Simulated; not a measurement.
**GaN: single-point calculation**

- system: GaN (P6₃mc, 4 atoms in the cell)
- method: DFT HSE06, scalar-relativistic, plane waves, PAW, no spin polarisation (unnamed code)

The structure derives from a Materials Project entry.

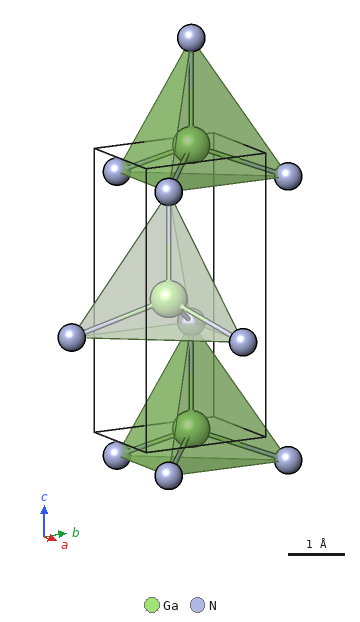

**Figure 1.** The structure (polyhedral view of the cell of the calculation, seen slightly off an axis; polyhedra are completed across the faces of the cell).

### Input file
```yaml
crystal:
  lattice:
    - [3.1889304, 0.0, 0.0]
    - [-1.5944652, 2.76169474, 0.0]
    - [0.0, 0.0, 5.19235725]
  atoms:
    - { symbol: Ga, position: [0.66666667, 0.33333333, 0.49908371] }
    - { symbol: Ga, position: [0.33333333, 0.66666667, 0.99908371] }
    - { symbol: "N", position: [0.66666667, 0.33333333, 0.87591629] }
    - { symbol: "N", position: [0.33333333, 0.66666667, 0.37591629] }
basis:
  ecutwfc: 420
kpoints:
  mp_grid: { grid: [6, 6, 4] }
hamiltonian:
  xc: hse06
scf:
  occupations: { method: gaussian, width: 0.1 }
output:
  forces: true
  stress: true
  eigenvalues: true
```

Command:
```bash
dft run input.yaml --threads 8 --pin off --max-ram 20480MiB --backend cpu --events-out ev --progress --plain --runs-dir out
```

### The program's output
```
Warning: output.stress: scf.convergence.dr2_threshold = 1e-7 eV (the SCF's general default) is looser than the 4e-10 eV advised for a printed stress (1e-10 eV for each atom of the cell: 4). What an SCF threshold leaves in a stress goes as its square root, and in the free energy as the threshold itself, and one threshold admits the most on a small cell: of the crystals measured, under no hybrid functional and no lock of the moments, on runs that ended without the residual-converged pass, on stresses that held no estimate of that error, the worst erred by over 100 MPa in a component at 1e-7 eV an atom and by under 5 at 1e-10. Set scf.convergence.dr2_threshold to 4e-10 eV or tighter. The threshold is an SCF's pass mark: one that does not reach it within its budget of iterations ends unconverged, or closes short of it on a stop that the run arms, and scf.convergence.dr2_threshold's page says what that costs each kind of run
Warning: output.stress: scf.exx.energy_threshold = 1e-6 eV is looser than the 4e-8 eV advised for a stress under a hybrid functional (1e-8 eV for each atom of the cell: 4). Every SCF of the exchange loop can meet its threshold on dr2 while the loop round them stops early: no threshold on dr2 bounds what that leaves in the stress. Set scf.exx.energy_threshold to 4e-8 eV or tighter. The threshold is the loop's pass mark: a loop that does not reach it within its budget of cycles ends unconverged, and scf.exx.energy_threshold's page has the law
Engine: dft, x86_64-unknown-linux-gnu
Pseudopotentials: kind: paw
Pseudopotential: Ga, paw, valence charge 13, recommended cutoff 420 eV (normal), Ga.paw
Pseudopotential: N, paw, valence charge 5, recommended cutoff 420 eV (normal), N.paw
Functional definition: HSE06
  parameter a = 0.25
  parameter omega = 0.11/bohr
  exchange = pbe_x - a*pbe_x_sr(omega) + a*exact_x_sr(omega)
  correlation = pbe_c
Crystal: 4 atoms, lattice volume = 45.728 Å³
Basis set: ecut = 420 eV, 917 PW (Γ), exchange–correlation on 48×48×72 points (8 copies of the dense FFT grid, shifted against one another)
Bands: 22, of which v1, the nominal top of the filled ones, is band 18 counted from 1 (17 counted from 0)
Symmetry: 12 space group operations
Space group: P63mc (ITA 186), of the structure as read, at distance tolerance 3.6e-5 Å
k-points: 21 of 144 (time reversal used)
Non-local potential: Ga, projectors of the file, l = 0: 2, l = 1: 2, l = 2: 3, l = 3: 1
Non-local potential: N, projectors of the file, l = 0: 2, l = 1: 2, l = 2: 1
PAW form: soft (Blöchl's): semilocal exchange-correlation on the pseudo side does not see the compensation charge
PAW frozen core: Ga, regenerated for the run's functional, and the local potential with it (the file was generated under x = pbe(κ = 0.804, μ = 0.2195149727645171), c = pbe(β = 0.06672455060314922))
PAW frozen core: N, regenerated for the run's functional, and the local potential with it (the file was generated under x = pbe(κ = 0.804, μ = 0.2195149727645171), c = pbe(β = 0.06672455060314922))
PAW one-centre angular grid: Ga, 590 points (default); XC on 64 Gauss nodes
PAW one-centre angular grid: N, 110 points (default); XC on 64 Gauss nodes
Initial density: superposition of atomic densities (neutral atoms: chi_scale 0, normalization atom), corrected by the library's trained network
Initial wavefunctions: pseudopotential atomic-orbital guess
Functional: x = pbe(κ = 0.804, μ = 0.2195149727645171), c = pbe(β = 0.06672455060314922), warm-up for x = pbe(κ = 0.804, μ = 0.2195149727645171) + 0.25 (exact − pbe) at short range (hse, ω = 0.20786987370883472 Å⁻¹), c = pbe(β = 0.06672455060314922); HSE06 as pw.x's `hse` composes it (authors' and Libxc's form: `xc: wpbeh`)
SCF iter   1: F=—  HF=-8335.820634 eV  |F-HF|=—  |Δ(HF+E_count)|=         —  Δρ=9.17e-4  dr2=2.23e-4  ethr=1.77e-3  ⟨swp⟩=2.0  Hψ=3010  notcnv=0
preconditioner: auto → none  [insulator: Δε(μ)=1.893 eV  Ē_g=16.580 eV  σ=0.100 eV  W_gap=1.00  n_scr=22 (ndim 8)  ℏωp=32.9 eV  f_vac=0.009  D(μ)=0.00/eV (n_scr^D=0)]
SCF iter   2: F=-8335.821030 eV  HF=-8335.820940 eV  |F-HF|=8.99e-5  |Δ(HF+E_count)|=   3.06e-4  Δρ=4.23e-4  dr2=3.35e-5  ethr=6.20e-7  ⟨swp⟩=4.1  Hψ=1584  notcnv=0  defer=1
SCF 1 stopped early in 2 iterations: F = -8335.821030 eV  dr2 = 3.35e-5
  greatest PAW one-centre occupation: 0.995 electrons in one spin orbital (limit 2), on the Ga atom at site 1 (counted from 0), in its partial waves of l = 2
Initial density: handed on by an earlier stage of this run
Initial wavefunctions: those handed on with the density
Functional: x = pbe(κ = 0.804, μ = 0.2195149727645171) + 0.25 (exact − pbe) at short range (hse, ω = 0.20786987370883472 Å⁻¹), c = pbe(β = 0.06672455060314922); HSE06 as pw.x's `hse` composes it (authors' and Libxc's form: `xc: wpbeh`)
Exchange kernel: α = 0.2500, screened, ω = 0.2079 Å⁻¹, Wigner–Seitz truncation, v(0) = 1044.1898 eV·Å³, q-mesh 6×6×4, nearest image of the exchange supercell L = 19.13 Å, pair-density grid 18×18×30, without the augmentation charges, whose exchange is taken in its separable form by FFT convolution over the k-point mesh (sized by the pseudopotential files, 20×20×36 at the most), smooth part of the exact exchange by density-matrix convolution
Frozen-core exchange: fock
SCF iter   1: F=—  HF=-8336.829576 eV  |F-HF|=—  |Δ(HF+E_count)|=         —  Δρ=1.74e-2  dr2=5.45e-2  ethr=9.30e-7  ⟨swp⟩=9.0  Hψ=2494  notcnv=0
preconditioner: auto → none  [insulator: Δε(μ)=3.103 eV  Ē_g=19.678 eV  σ=0.100 eV  W_gap=1.00  n_scr=22 (ndim 8)  ℏωp=32.9 eV  f_vac=0.010  D(μ)=0.00/eV (n_scr^D=0)]
SCF iter   2: F=—  HF=-8336.803076 eV  |F-HF|=—  |Δ(HF+E_count)|=   2.65e-2  Δρ=4.27e-3  dr2=6.02e-3  ethr=9.30e-7  ⟨swp⟩=4.6  Hψ=1707  notcnv=0
SCF iter   3: F=—  HF=-8336.819607 eV  |F-HF|=—  |Δ(HF+E_count)|=   1.65e-2  Δρ=4.39e-3  dr2=3.31e-3  ethr=9.30e-7  ⟨swp⟩=4.1  Hψ=1672  notcnv=0
SCF iter   4: F=—  HF=-8336.819108 eV  |F-HF|=—  |Δ(HF+E_count)|=   4.99e-4  Δρ=1.53e-3  dr2=5.66e-4  ethr=9.30e-7  ⟨swp⟩=3.3  Hψ=1227  notcnv=0
SCF iter   5: F=—  HF=-8336.819109 eV  |F-HF|=—  |Δ(HF+E_count)|=   4.79e-7  Δρ=4.60e-4  dr2=1.08e-4  ethr=9.30e-7  ⟨swp⟩=3.0  Hψ=988  notcnv=0
SCF iter   6: F=—  HF=-8336.819408 eV  |F-HF|=—  |Δ(HF+E_count)|=   2.99e-4  Δρ=2.84e-4  dr2=1.59e-5  ethr=2.31e-7  ⟨swp⟩=4.0  Hψ=1433  notcnv=0
iter 7 solved again at ethr=3.85e-10 eV; its pass at ethr=4.18e-8 eV (dr2=1.38e-7 eV) is discarded
SCF iter   7: F=-8336.819397 eV  HF=-8336.819397 eV  |F-HF|=2.48e-7  |Δ(HF+E_count)|=   1.08e-5  Δρ=2.93e-5  dr2=9.98e-7  ethr=3.85e-10  ⟨swp⟩=4.6  Hψ=2461  notcnv=0  defer=19
SCF 2 stopped early in 7 iterations: F = -8336.819397 eV  dr2 = 9.98e-7
  Residual-converged pass: ⟨swp⟩=3.0  Hψ=947  notcnv=0  max |occ|·‖R‖ = 6.0e-6 eV (tolerance 6.7e-6 eV)  dr2=9.98e-7  dr2_onsite=5.89e-8  max |Δocc| = 1.3e-117
  greatest PAW one-centre occupation: 0.996 electrons in one spin orbital (limit 2), on the Ga atom at site 1 (counted from 0), in its partial waves of l = 2
hybrid outer 1: dexx = +1.835e-2 eV, tail = 5.83e-5 eV
Exchange kernel: α = 0.2500, screened, ω = 0.2079 Å⁻¹, Wigner–Seitz truncation, v(0) = 1044.1898 eV·Å³, q-mesh 6×6×4, nearest image of the exchange supercell L = 19.13 Å, pair-density grid 18×18×30, without the augmentation charges, whose exchange is taken in its separable form by FFT convolution over the k-point mesh (sized by the pseudopotential files, 20×20×36 at the most), smooth part of the exact exchange by density-matrix convolution
Frozen-core exchange: fock
SCF iter   1: F=—  HF=-8336.818776 eV  |F-HF|=—  |Δ(HF+E_count)|=         —  Δρ=1.17e-4  dr2=6.21e-6  ethr=8.09e-7  ⟨swp⟩=5.0  Hψ=1127  notcnv=0
preconditioner: auto → none  [insulator: Δε(μ)=3.158 eV  Ē_g=19.514 eV  σ=0.100 eV  W_gap=1.00  n_scr=22 (ndim 8)  ℏωp=32.9 eV  f_vac=0.012  D(μ)=0.00/eV (n_scr^D=0)]
SCF iter   2: F=—  HF=-8336.818775 eV  |F-HF|=—  |Δ(HF+E_count)|=   1.07e-6  Δρ=1.94e-5  dr2=3.12e-7  ethr=1.65e-8  ⟨swp⟩=3.8  Hψ=1127  notcnv=0
SCF iter   3: F=—  HF=-8336.818776 eV  |F-HF|=—  |Δ(HF+E_count)|=   1.36e-6  Δρ=1.60e-5  dr2=9.73e-8  ethr=4.01e-10  ⟨swp⟩=4.1  Hψ=1476  notcnv=0
SCF iter   4: F=—  HF=-8336.818776 eV  |F-HF|=—  |Δ(HF+E_count)|=   2.01e-8  Δρ=2.73e-6  dr2=4.67e-9  ethr=2.55e-10  ⟨swp⟩=3.0  Hψ=994  notcnv=0
SCF iter   5: F=-8336.818776 eV  HF=-8336.818776 eV  |F-HF|=3.35e-10  |Δ(HF+E_count)|=   1.55e-8  Δρ=1.20e-6  dr2=4.99e-10  ethr=8.65e-12  ⟨swp⟩=4.4  Hψ=1371  notcnv=0  defer=3
SCF 3 converged in 5 iterations: F = -8336.818776 eV  dr2 = 4.99e-10
  Residual-converged pass: ⟨swp⟩=3.0  Hψ=1045  notcnv=0  max |occ|·‖R‖ = 6.1e-7 eV (tolerance 6.3e-7 eV)  dr2=4.96e-10  dr2_onsite=7.57e-11  max |Δocc| = 1.9e-119
  greatest PAW one-centre occupation: 0.996 electrons in one spin orbital (limit 2), on the Ga atom at site 0 (counted from 0), in its partial waves of l = 2
```

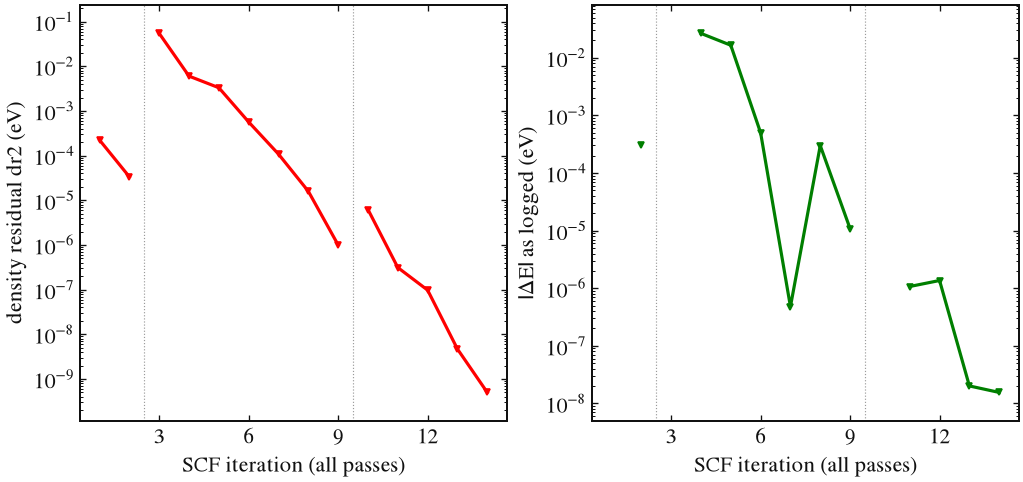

**Figure 2.** Convergence of the self-consistent field: density residual dr2 and size of the energy change against the SCF iteration. The run starts with a semilocal functional; after that each stretch between dotted lines is one SCF of the hybrid functional between two exact rebuilds of the exchange operator by the outer loop. Early passes are stopped at a loose threshold. The passes take 2, 7 and 5 iterations.

```
hybrid outer 2: dexx = +1.286e-6 eV, tail = 2.84e-8 eV, Δε = 3.71e-3 eV (about 9.02e-5 eV left of the loop's levels), ΔF = 5.64e-4 eV/Å (tail 1.92e-4)
hybrid SCF converged: 2 outer / 12 inner (+2 warm-up), last move |dexx| = 1.29e-6 eV, tail = 2.84e-8 eV
Stability not checked: this state was not tested for a lower state beside it, because the functional holds exact exchange (a hybrid, or Hartree-Fock), whose exchange loop this test does not read (fock_operator; see scf.lower_state_search)
Free energy (F): -8336.818776 eV
Frozen-core exchange: fock
Harris-Foulkes:  -8336.818776 eV  (|F-HF|=3.35e-10)
Internal energy: -8336.818776 eV  (E = F + TS)
E sigma→0 (E₀):  -8336.818776 eV
Fermi energy:    10.432562 eV
--- Per-component energies (eV) ---
  E_band       = -92.744881
  E_kinetic    = 493.428224
  E_local      = -3912.646307  (includes V_loc(G=0)·N_el)
  E_nonlocal   = 949.718390
  E_hartree    = 1807.836793
  E_xc         = -207.102540
  E_vxc        = -214.258848  (∫ρ·V_xc dr)
  E_exx        = -124.010456  (= α·E_x^exact, valence–valence)
  E_paw        = -4171.718183  (= ΣΔE_a)
  E_vpaw       = -776.637990  (= ΣTr[D̂ρ^β])
  E_aug_tail   = 0.000119  (compensation charges beyond the density's cutoff)
  E_ewald      = -3172.505017
  E_core_change = 0.180199  (= ΣΔE_core)
  E_smearing   = -0.000000  (= −TS)
  E_closure    = 0.000001  (closes the sum)
  Σ components = -8336.818776   (vs F -8336.818776, Δ=0.00e0)
--- Forces (eV/Å), atoms counted from 1 ---
  atom   1  Ga     0.00000000     0.00000000    -0.01252987
  atom   2  Ga     0.00000000    -0.00000000    -0.01252987
  atom   3  N      0.00000000     0.00000000     0.01249514
  atom   4  N      0.00000000    -0.00000000     0.01249514
  max |Σ_I F_I| component: 6.95e-5 eV/Å
--- Stress (GPa, compression-positive) ---
       -0.959702       0.000000       0.000000
        0.000000      -0.959702       0.000000
       -0.000000       0.000000      -1.330951
  P = ⅓ Tr σ = -1.0835 GPa (-10.835 kbar)
--- Band table (eV; the first three rows and the last of 21) ---
  k-point 0: bands = ["-8.6189", "-8.0696", "-6.8340", "-6.8180", "-6.8180", "-6.7592", "-6.7592", "-6.5682", "-6.5682", "-6.4806", "-6.4806", "-4.7724", "1.3089", "7.7361", "7.7361", "8.8230", "8.8520", "8.8520", "12.0110", "14.5250", "19.7973", "20.3165"]
  k-point 1: bands = ["-8.4661", "-8.0844", "-6.8138", "-6.8138", "-6.7720", "-6.7720", "-6.7371", "-6.5513", "-6.5513", "-6.4896", "-6.4896", "-5.3704", "2.4008", "7.2886", "7.8923", "7.8923", "8.6810", "8.6810", "13.2183", "14.6388", "19.3436", "19.9813"]
  k-point 2: bands = ["-8.1984", "-8.1984", "-6.7971", "-6.7971", "-6.7971", "-6.7971", "-6.5166", "-6.5166", "-6.5166", "-6.5166", "-6.2806", "-6.2806", "4.7455", "4.7455", "8.2794", "8.2794", "8.2794", "8.2794", "14.4977", "14.4977", "18.9140", "18.9140"]
  k-point 20: bands = ["-7.9577", "-7.9577", "-6.6982", "-6.6982", "-6.6865", "-6.6865", "-6.5525", "-6.5525", "-6.5325", "-6.5325", "-4.2539", "-4.2539", "2.2951", "2.2951", "4.3561", "4.3561", "7.2820", "7.2820", "16.7212", "16.7212", "17.5576", "17.5576"]
```

### Summary

- outcome: converged
- space group (tolerance 0.01 Å): P6₃mc (186)
- electrons treated: 36
- free energy: −8336.8188 eV
- Fermi energy: 10.433 eV
- gap on the k-point mesh: 3.16 eV
- pressure: −1.08 GPa
- largest force (length of the vector): 0.013 eV/Å
- hardware: 8 threads of AMD EPYC (Zen 5), 64 GiB of memory available, shared host
- wall time: 4 s (CPU time 26 s)
- peak memory: 1.4 GiB

### Remarks

The program warns: the exchange loop's threshold is looser than advised for the stress; the SCF threshold is looser than advised for the printed stress.
